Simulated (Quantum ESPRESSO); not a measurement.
# Collinear magnetic orders of CrSe2 with Quantum ESPRESSO

Aim: find out which collinear order of CrSe2 costs least.

Main program and level: Quantum ESPRESSO 7.5; PBEsol; plane waves with GBRV 1.5 PBEsol potentials, no spin-orbit coupling.

**1. The starting structure**

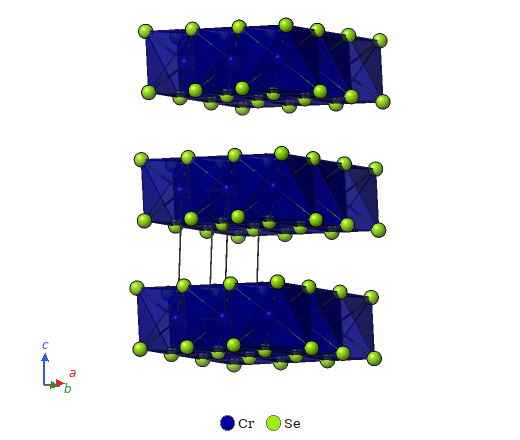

The cell as given, slightly off an axis (chromium blue, selenium green). 2×2×2 cells are drawn. Some periodic images of atoms are drawn too.

Coordinates:

```cif
data_structure
_symmetry_space_group_name_H-M 'P 1'
_symmetry_Int_Tables_number 1
_cell_length_a 3.5281
_cell_length_b 3.5281
_cell_length_c 5.7730
_cell_angle_alpha 90.000
_cell_angle_beta 90.000
_cell_angle_gamma 120.000
_cell_volume 62.23
loop_
_atom_site_label
_atom_site_type_symbol
_atom_site_fract_x
_atom_site_fract_y
_atom_site_fract_z
_atom_site_occupancy
Cr1 Cr 0.00000 0.00000 0.00000 1
Se2 Se 0.66667 0.33333 0.75285 1
Se3 Se 0.33333 0.66667 0.24715 1
```

The cell comes from Materials Project 2023-11-01, a database of computed structures, and need not be the stable phase.

**2. Start 1: ferro +**

The signs are those of the starting moments on the seeded atoms, the atoms that are given a moment.

File pw.in:

```
&CONTROL
  calculation = 'scf'
  prefix = 'pwscf'
  outdir = './tmp'
  pseudo_dir = './pseudo'
  disk_io = 'nowf'
/
&SYSTEM
  ibrav = 0
  celldm(1) = 8
  nat = 3
  ntyp = 2
  ecutwfc = 40
  ecutrho = 280
  nbnd = 22
  occupations = 'smearing'
  smearing = 'fd'
  degauss = 0.00367493
  nspin = 2
  starting_magnetization(1) = 0.2143
  starting_magnetization(2) = 0
/
&ELECTRONS
  conv_thr = 6d-09
  electron_maxstep = 150
  mixing_beta = 0.3
/
ATOMIC_SPECIES
Cr     51.9961 cr_pbesol_v1.5.uspp.F.UPF
Se     78.9710 se_pbesol_v1.uspp.F.UPF
CELL_PARAMETERS alat
   0.8333847648077    0.0000000000000    0.0000000000000
  -0.4166923824039    0.7217323774408    0.0000000000000
   0.0000000000000    0.0000000000000    1.3636799600999
ATOMIC_POSITIONS crystal
Cr      0.0000000000    0.0000000000    0.0000000000
Se      0.6666666700    0.3333333300    0.7528510100
Se      0.3333333300    0.6666666700    0.2471489900
K_POINTS automatic
6 6 6 0 0 0
```

Run with:

```bash
OMP_NUM_THREADS=1 mpirun -n 4 pw.x -nk 4 -in pw.in > pw.out
```

The program printed:

```text
Program PWSCF v.7.5 starts

     Message from routine setup:
     using ibrav=0 with symmetry is DISCOURAGED, use correct ibrav instead

     K-points division:     npool     =       4
     Subspace diagonalization in iterative solution of the eigenvalue problem:

     G-vector sticks info
     --------------------
     sticks:   dense  smooth     PW     G-vecs:    dense   smooth      PW
     Sum         847     499    151                33233    14401    2491

     Using Slab Decomposition

     bravais-lattice index     =            0
     lattice parameter (alat)  =       8.0000  a.u.
     unit-cell volume          =     419.9564 (a.u.)^3
     number of atoms/cell      =            3
     number of atomic types    =            2
     number of electrons       =        26.00
     number of Kohn-Sham states=           22
     kinetic-energy cutoff     =      40.0000  Ry
     charge density cutoff     =     280.0000  Ry
     scf convergence threshold =      6.0E-09
     mixing beta               =       0.3000
     number of iterations used =            8  plain     mixing
     Exchange-correlation= SLA  PW   PSX  PSC
                           (   1   4  10   8   0   0   0)

     celldm(1)=   8.000000  celldm(2)=   0.000000  celldm(3)=   0.000000
     celldm(4)=   0.000000  celldm(5)=   0.000000  celldm(6)=   0.000000

     crystal axes: (cart. coord. in units of alat)
               a(1) = (   0.833385   0.000000   0.000000 )
               a(2) = (  -0.416692   0.721732   0.000000 )
               a(3) = (   0.000000   0.000000   1.363680 )

     reciprocal axes: (cart. coord. in units 2 pi/alat)
               b(1) = (  1.199926  0.692778 -0.000000 )
               b(2) = (  0.000000  1.385555  0.000000 )
               b(3) = (  0.000000 -0.000000  0.733310 )

     PseudoPot. # 1 for Cr read from file:
     cr_pbesol_v1.5.uspp.F.UPF
     Pseudo is Ultrasoft + core correction, Zval = 14.0
     Generated by new atomic code, or converted to UPF format
     Using radial grid of  857 points,  6 beta functions with:
                l(1) =   0
                l(2) =   0
                l(3) =   1
                l(4) =   1
                l(5) =   2
                l(6) =   2
     Q(r) pseudized with  8 coefficients,  rinner =    0.950   0.950   0.950
                                                       0.950   0.950

     PseudoPot. # 2 for Se read from file:
     se_pbesol_v1.uspp.F.UPF
     Pseudo is Ultrasoft + core correction, Zval =  6.0
     Generated by new atomic code, or converted to UPF format
     Using radial grid of  877 points,  6 beta functions with:
                l(1) =   0
                l(2) =   0
                l(3) =   1
                l(4) =   1
                l(5) =   2
                l(6) =   2
     Q(r) pseudized with  8 coefficients,  rinner =    1.300   1.300   1.300
                                                       1.300   1.300

     atomic species   valence    mass     pseudopotential
     Cr               14.00    51.99610     Cr( 1.00)
     Se                6.00    78.97100     Se( 1.00)

     Starting magnetic structure
     atomic species   magnetization
     Cr              0.214
     Se              0.000

     12 Sym. Ops., with inversion, found

   Cartesian axes

     site n.     atom                  positions (alat units)
         1        Cr     tau(   1) = (   0.0000000   0.0000000   0.0000000  )
         2        Se     tau(   2) = (   0.4166924   0.2405775   1.0266478  )
         3        Se     tau(   3) = (  -0.0000000   0.4811549   0.3370321  )

     number of k points=    34  Fermi-Dirac smearing, width (Ry)=  0.0037
                       cart. coord. in units 2pi/alat
        k(    1) = (   0.0000000   0.0000000   0.0000000), wk =   0.0046296
        k(    2) = (   0.0000000   0.0000000   0.1222183), wk =   0.0092593
        k(    3) = (   0.0000000   0.0000000   0.2444366), wk =   0.0092593
        k(    4) = (   0.0000000   0.0000000  -0.3666549), wk =   0.0046296
        k(    5) = (   0.0000000   0.2309259   0.0000000), wk =   0.0277778
        [... 29 further k-points ...]

     Dense  grid:    33233 G-vectors     FFT dimensions: (  36,  36,  60)

     Smooth grid:    14401 G-vectors     FFT dimensions: (  27,  27,  45)

     Check: negative core charge=   -0.000002
     Generating pointlists ...
     new r_m :   0.2423 (alat units)  1.9386 (a.u.) for type    1
     new r_m :   0.2423 (alat units)  1.9386 (a.u.) for type    2

     Initial potential from superposition of free atoms

     starting charge      24.9999, renormalised to      26.0000

     negative rho (up, down):  9.869E-04 6.358E-04
     Starting wfcs are   18 randomized atomic wfcs +    4 random wfcs

     Self-consistent Calculation

     iteration #  1     ecut=    40.00 Ry     beta= 0.30
     Davidson diagonalization with overlap
     ethr =  1.00E-02,  avg # of iterations =  5.3

     negative rho (up, down):  8.225E-04 1.019E-03

     total energy              =    -261.86022941 Ry
     estimated scf accuracy    <       0.85313547 Ry

     total magnetization       =     2.00 Bohr mag/cell
     absolute magnetization    =     2.42 Bohr mag/cell

     iteration #  2     ecut=    40.00 Ry     beta= 0.30
     Davidson diagonalization with overlap
     ethr =  3.28E-03,  avg # of iterations =  2.1

     negative rho (up, down):  6.255E-04 1.018E-03

     total energy              =    -261.80744001 Ry
     estimated scf accuracy    <       2.75436818 Ry

     total magnetization       =     2.32 Bohr mag/cell
     absolute magnetization    =     2.59 Bohr mag/cell

     iteration #  3     ecut=    40.00 Ry     beta= 0.30
     Davidson diagonalization with overlap
     ethr =  3.28E-03,  avg # of iterations =  1.1

     negative rho (up, down):  2.896E-04 1.323E-03

     total energy              =    -262.07953198 Ry
     estimated scf accuracy    <       0.08744150 Ry

     total magnetization       =     2.17 Bohr mag/cell
     absolute magnetization    =     2.85 Bohr mag/cell

     [... further iterations left out ...]

     iteration #  9     ecut=    40.00 Ry     beta= 0.30
     Davidson diagonalization with overlap
     ethr =  2.35E-08,  avg # of iterations =  1.5

     negative rho (up, down):  0.000E+00 1.787E-03

     total energy              =    -262.09320171 Ry
     estimated scf accuracy    <       0.00000116 Ry

     total magnetization       =     2.23 Bohr mag/cell
     absolute magnetization    =     3.14 Bohr mag/cell

     iteration # 10     ecut=    40.00 Ry     beta= 0.30
     Davidson diagonalization with overlap
     ethr =  4.46E-09,  avg # of iterations =  2.6

     negative rho (up, down):  0.000E+00 1.787E-03

     total energy              =    -262.09320246 Ry
     estimated scf accuracy    <       0.00000015 Ry

     total magnetization       =     2.23 Bohr mag/cell
     absolute magnetization    =     3.15 Bohr mag/cell

     iteration # 11     ecut=    40.00 Ry     beta= 0.30
     Davidson diagonalization with overlap
     ethr =  5.91E-10,  avg # of iterations =  3.3

     negative rho (up, down):  0.000E+00 1.788E-03

     total energy              =    -262.09320267 Ry
     estimated scf accuracy    <       0.00000001 Ry

     total magnetization       =     2.23 Bohr mag/cell
     absolute magnetization    =     3.15 Bohr mag/cell

     iteration # 12     ecut=    40.00 Ry     beta= 0.30
     Davidson diagonalization with overlap
     ethr =  3.99E-11,  avg # of iterations =  4.1

     negative rho (up, down):  0.000E+00 1.788E-03

     Magnetic moment per site  (integrated on atomic sphere of radius R)
     atom   1 (R=0.242)  charge= 12.0890  magn=  2.4264
     atom   2 (R=0.242)  charge=  3.6644  magn= -0.1659
     atom   3 (R=0.242)  charge=  3.6644  magn= -0.1659

     End of self-consistent calculation

     [... lines left out ...]
     the Fermi energy is     7.7428 ev

!    total energy              =    -262.09320278 Ry
     estimated scf accuracy    <          3.0E-09 Ry
     smearing contrib. (-TS)   =      -0.00113624 Ry
     internal energy E=F+TS    =    -262.09206653 Ry

     The total energy is F=E-TS. E is the sum of the following terms:
     one-electron contribution =    -141.57019415 Ry
     hartree contribution      =      80.04874097 Ry
     xc contribution           =     -81.06237945 Ry
     ewald contribution        =    -119.50823391 Ry

     total magnetization       =     2.23 Bohr mag/cell
     absolute magnetization    =     3.15 Bohr mag/cell

     convergence has been achieved in  12 iterations

=------------------------------------------------------------------------------=
   JOB DONE.
=------------------------------------------------------------------------------=
```

Elapsed: 17 s, on 4 MPI ranks of Intel Xeon Platinum 8488C (Sapphire Rapids), shared host; peak memory 0.43 GiB.

Spin moment in the atom's sphere by atom:

| atom | spin moment in the atom's sphere (μB) |
| --- | --- |
| Cr1 | 2.43 |
| Se2 | -0.17 |
| Se3 | -0.17 |

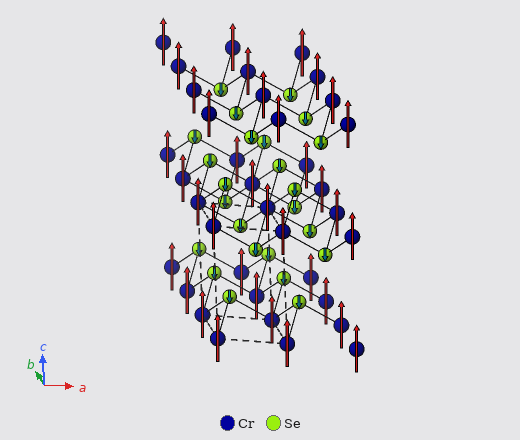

Spin moment in the atom's sphere as arrows, the longest 2.43 μB. Up and down stand for the sign. Arrows give size and sign along the axis of quantisation, drawn up and down the page. Each arrow also spans its atom, so small moments look longer than they are. The two directions have two colours. Bonds to atoms that aren't drawn are left out. 2×3×2 cells are drawn. Some periodic images of atoms are drawn too.

This step gave:

```
smearing term TS       : 0.01546 eV
magnetization          : 2.231 μB
absolute magnetization : 3.148 μB
final state            : ferromagnetic
```

**3. Start 2: antiferro q=(0,1/2,1/2) +−**

This order needs a doubled cell of 6 atoms. The wavevector q is in fractions of the reciprocal vectors of the crystal's primitive cell, as the cells of these inputs are built from it; moments change sign between cells as cos(2π q·R).

File pw.in:

```
&CONTROL
  calculation = 'scf'
  prefix = 'pwscf'
  outdir = './tmp'
  pseudo_dir = './pseudo'
  disk_io = 'nowf'
/
&SYSTEM
  ibrav = 0
  celldm(1) = 8
  nat = 6
  ntyp = 3
  ecutwfc = 40
  ecutrho = 280
  nbnd = 36
  occupations = 'smearing'
  smearing = 'fd'
  degauss = 0.00367493
  nspin = 2
  starting_magnetization(1) = 0.2143
  starting_magnetization(2) = -0.2143
  starting_magnetization(3) = 0
/
&ELECTRONS
  conv_thr = 1.2d-08
  electron_maxstep = 150
  mixing_beta = 0.3
/
ATOMIC_SPECIES
Cr1    51.9961 cr_pbesol_v1.5.uspp.F.UPF
Cr2    51.9961 cr_pbesol_v1.5.uspp.F.UPF
Se     78.9710 se_pbesol_v1.uspp.F.UPF
CELL_PARAMETERS alat
   0.8333847648077    0.0000000000000    0.0000000000000
  -0.8333847648077    1.4434647548815    0.0000000000000
  -0.4166923824039    0.7217323774408    1.3636799600999
ATOMIC_POSITIONS crystal
Cr1     0.0000000000    0.0000000000    0.0000000000
Cr2     0.0000000000    0.5000000000    0.0000000000
Se      0.6666666700    0.7902411600    0.7528510100
Se      0.6666666700    0.2902411600    0.7528510100
Se      0.3333333300    0.2097588400    0.2471489900
Se      0.3333333300    0.7097588400    0.2471489900
K_POINTS automatic
6 3 6 0 0 0
```

The program printed:

```text
[banner, memory and clock lines left out]
Program PWSCF v.7.5 starts

     Message from routine setup:
     using ibrav=0 with symmetry is DISCOURAGED, use correct ibrav instead

     bravais-lattice index     =            0
     lattice parameter (alat)  =       8.0000  a.u.
     unit-cell volume          =     839.9127 (a.u.)^3
     number of atoms/cell      =            6
     number of atomic types    =            3
     number of electrons       =        52.00
     number of Kohn-Sham states=           36
     kinetic-energy cutoff     =      40.0000  Ry
     charge density cutoff     =     280.0000  Ry
     scf convergence threshold =      1.2E-08
     mixing beta               =       0.3000
     number of iterations used =            8  plain     mixing
     Exchange-correlation= SLA  PW   PSX  PSC
                           (   1   4  10   8   0   0   0)

     celldm(1)=   8.000000  celldm(2)=   0.000000  celldm(3)=   0.000000
     celldm(4)=   0.000000  celldm(5)=   0.000000  celldm(6)=   0.000000

     crystal axes: (cart. coord. in units of alat)
               a(1) = (   0.833385   0.000000   0.000000 )
               a(2) = (  -0.833385   1.443465   0.000000 )
               a(3) = (  -0.416692   0.721732   1.363680 )

     reciprocal axes: (cart. coord. in units 2 pi/alat)
               b(1) = (  1.199926  0.692778  0.000000 )
               b(2) = (  0.000000  0.692778 -0.366655 )
               b(3) = (  0.000000 -0.000000  0.733310 )

     PseudoPot. # 1 for Cr read from file:
     cr_pbesol_v1.5.uspp.F.UPF
     Pseudo is Ultrasoft + core correction, Zval = 14.0

     PseudoPot. # 2 for Cr read from file:
     cr_pbesol_v1.5.uspp.F.UPF
     Pseudo is Ultrasoft + core correction, Zval = 14.0

     PseudoPot. # 3 for Se read from file:
     se_pbesol_v1.uspp.F.UPF
     Pseudo is Ultrasoft + core correction, Zval =  6.0

     atomic species   valence    mass     pseudopotential
     Cr1              14.00    51.99610     Cr( 1.00)
     Cr2              14.00    51.99610     Cr( 1.00)
     Se                6.00    78.97100     Se( 1.00)

     Starting magnetic structure
     atomic species   magnetization
     Cr1             0.214
     Cr2            -0.214
     Se              0.000

      4 Sym. Ops., with inversion, found

   Cartesian axes

     site n.     atom                  positions (alat units)
         1        Cr1    tau(   1) = (   0.0000000   0.0000000   0.0000000  )
         2        Cr2    tau(   2) = (  -0.4166924   0.7217324   0.0000000  )
         3        Se     tau(   3) = (  -0.4166924   1.6840422   1.0266478  )
         4        Se     tau(   4) = (   0.0000000   0.9623098   1.0266478  )
         5        Se     tau(   5) = (  -0.0000000   0.4811549   0.3370321  )
         6        Se     tau(   6) = (  -0.4166924   1.2028873   0.3370321  )

     number of k points=    34  Fermi-Dirac smearing, width (Ry)=  0.0037
                       cart. coord. in units 2pi/alat
        k(    1) = (   0.0000000   0.0000000   0.0000000), wk =   0.0092593
        k(    2) = (   0.0000000   0.0000000   0.1222183), wk =   0.0185185
        k(    3) = (   0.0000000   0.0000000   0.2444366), wk =   0.0185185
        k(    4) = (   0.0000000   0.0000000  -0.3666549), wk =   0.0092593
        k(    5) = (   0.0000000   0.2309259  -0.1222183), wk =   0.0185185
        [... 29 further k-points ...]

     Dense  grid:    66513 G-vectors     FFT dimensions: (  36,  72,  72)

     Smooth grid:    28705 G-vectors     FFT dimensions: (  27,  54,  54)

     Check: negative core charge=   -0.000002
     Generating pointlists ...
     new r_m :   0.2423 (alat units)  1.9386 (a.u.) for type    1
     new r_m :   0.2423 (alat units)  1.9386 (a.u.) for type    2
     new r_m :   0.2423 (alat units)  1.9386 (a.u.) for type    3

     Initial potential from superposition of free atoms

     starting charge      49.9997, renormalised to      52.0000

     negative rho (up, down):  1.352E-03 1.352E-03
     Starting wfcs are   36 randomized atomic wfcs

     Self-consistent Calculation

     iteration #  1     ecut=    40.00 Ry     beta= 0.30
     Davidson diagonalization with overlap
     ethr =  1.00E-02,  avg # of iterations =  4.4

     negative rho (up, down):  1.522E-03 1.522E-03

     total energy              =    -523.73615267 Ry
     estimated scf accuracy    <       1.63630448 Ry

     total magnetization       =     0.00 Bohr mag/cell
     absolute magnetization    =     4.43 Bohr mag/cell

     iteration #  2     ecut=    40.00 Ry     beta= 0.30
     Davidson diagonalization with overlap
     ethr =  3.15E-03,  avg # of iterations =  2.3

     negative rho (up, down):  1.363E-03 1.363E-03

     total energy              =    -523.60596764 Ry
     estimated scf accuracy    <       5.64354545 Ry

     total magnetization       =     0.00 Bohr mag/cell
     absolute magnetization    =     5.01 Bohr mag/cell

     [... further iterations left out ...]

     iteration # 13     ecut=    40.00 Ry     beta= 0.30
     Davidson diagonalization with overlap
     ethr =  5.92E-10,  avg # of iterations =  2.0

     negative rho (up, down):  1.461E-03 1.461E-03

     total energy              =    -524.17629602 Ry
     estimated scf accuracy    <       0.00000003 Ry

     total magnetization       =     0.00 Bohr mag/cell
     absolute magnetization    =     5.52 Bohr mag/cell

     iteration # 14     ecut=    40.00 Ry     beta= 0.30
     Davidson diagonalization with overlap
     ethr =  5.75E-11,  avg # of iterations =  3.5

     negative rho (up, down):  1.462E-03 1.462E-03

     Magnetic moment per site  (integrated on atomic sphere of radius R)
     atom   1 (R=0.242)  charge= 12.0891  magn=  2.3181
     atom   2 (R=0.242)  charge= 12.0891  magn= -2.3181
     atom   3 (R=0.242)  charge=  3.6612  magn=  0.0157
     atom   4 (R=0.242)  charge=  3.6612  magn= -0.0157
     atom   5 (R=0.242)  charge=  3.6612  magn=  0.0157
     atom   6 (R=0.242)  charge=  3.6612  magn= -0.0157

     End of self-consistent calculation

     [... lines left out ...]
     the Fermi energy is     7.7767 ev

!    total energy              =    -524.17629612 Ry
     estimated scf accuracy    <          5.8E-09 Ry
     smearing contrib. (-TS)   =      -0.00261907 Ry
     internal energy E=F+TS    =    -524.17367705 Ry

     The total energy is F=E-TS. E is the sum of the following terms:
     one-electron contribution =    -283.12281433 Ry
     hartree contribution      =     160.06191275 Ry
     xc contribution           =    -162.09630766 Ry
     ewald contribution        =    -239.01646782 Ry

     total magnetization       =     0.00 Bohr mag/cell
     absolute magnetization    =     5.52 Bohr mag/cell

     convergence has been achieved in  14 iterations
```

Elapsed: 71 s, on 4 MPI ranks; peak memory 0.75 GiB.

Spin moment in the atom's sphere by atom:

```csv
atom,spin moment in the atom's sphere (μB)
Cr1,2.32
Cr2,-2.32
Se3,0.02
Se4,-0.02
Se5,0.02
Se6,-0.02
```

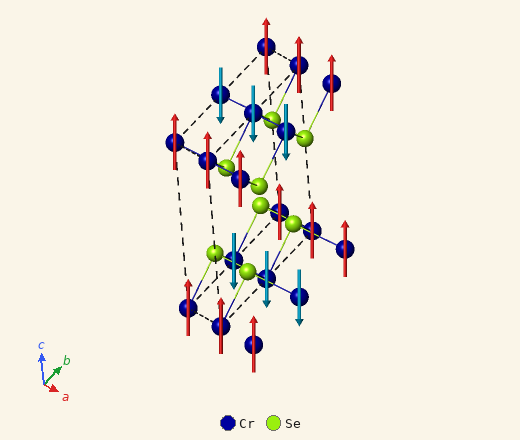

Spin moment in the atom's sphere as arrows, the longest 2.32 μB. Up and down stand for the sign. Arrows give size and sign along the axis of quantisation, drawn up and down the page. The two directions have two colours. Bonds to atoms that aren't drawn are left out. 2×1×1 cells are drawn. Some periodic images of atoms are drawn too.

Read from the output:

```
smearing term TS       : 0.03563 eV
magnetization          : 0 μB
absolute magnetization : 5.52 μB
final state            : antiferromagnetic
```

(Part 1 of 2 ends here.)

[Logs and program files are shortened in this print: banners, set-up blocks, solver, clock and traceback lines can be left out without a mark of their own.]

[Logs are printed without paths, hosts, clocks, repeated set-up lines and the standing remarks that a program may print on its own settings, such as how far it seeks lower states.]

[Hosts, paths, dates, database ids (printed as entryN), source tags and the programs' standing remarks are cut or masked in the printed files.]

[Where a cell is said to come from a database of computed structures, the database is the Materials Project.]
